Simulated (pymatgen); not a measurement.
# Cs₂Se: powder lines when the lattice is scaled

Cs₂Se in the hexagonal space group P6₃/mmc; a = 6.071 Å and c = 8.214 Å (computed by DFT). Kinematic patterns for Cu Kα radiation (1.5418 Å), computed for this cell and for copies with all axes scaled by +0.5 % and +2.0 %.

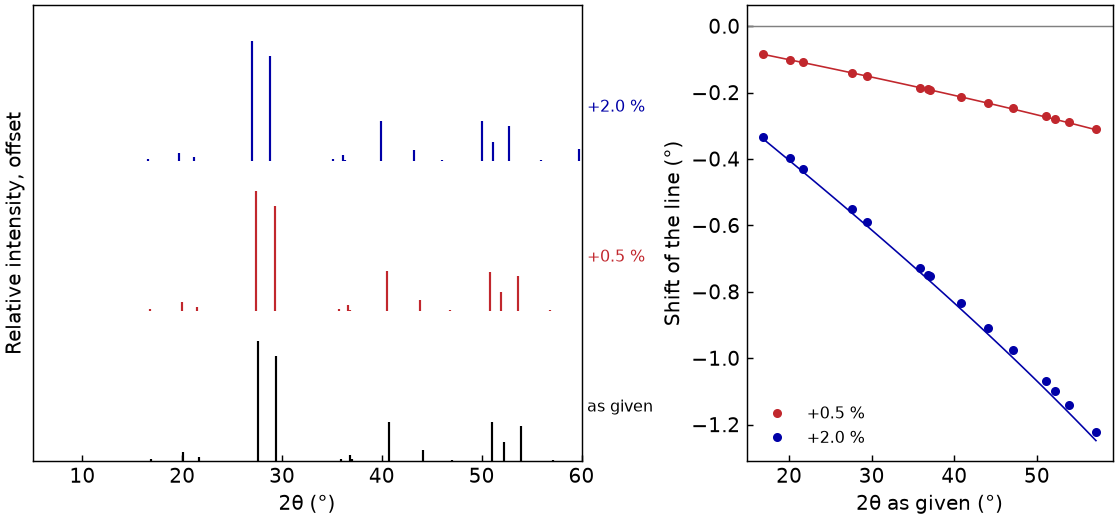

When every axis grows by 2.0 %, (100) at 16.86° moves by −0.33° and (302) at 57.15° by −1.22°. Differentiating Bragg's law gives Δ(2θ) = −2 tan θ · Δd/d (the curves on the right), so the same strain shifts lines at high angles most. That's why lattice constants are best taken from them. The structure is taken as given: this run doesn't tell whether it is the form that the compound takes at room conditions.

Wall times of the underlying runs (pymatgen, X-ray powder pattern, Cs2Se): 3 runs, 1.4 s each, on 1 thread of Arm Neoverse V1, shared host.
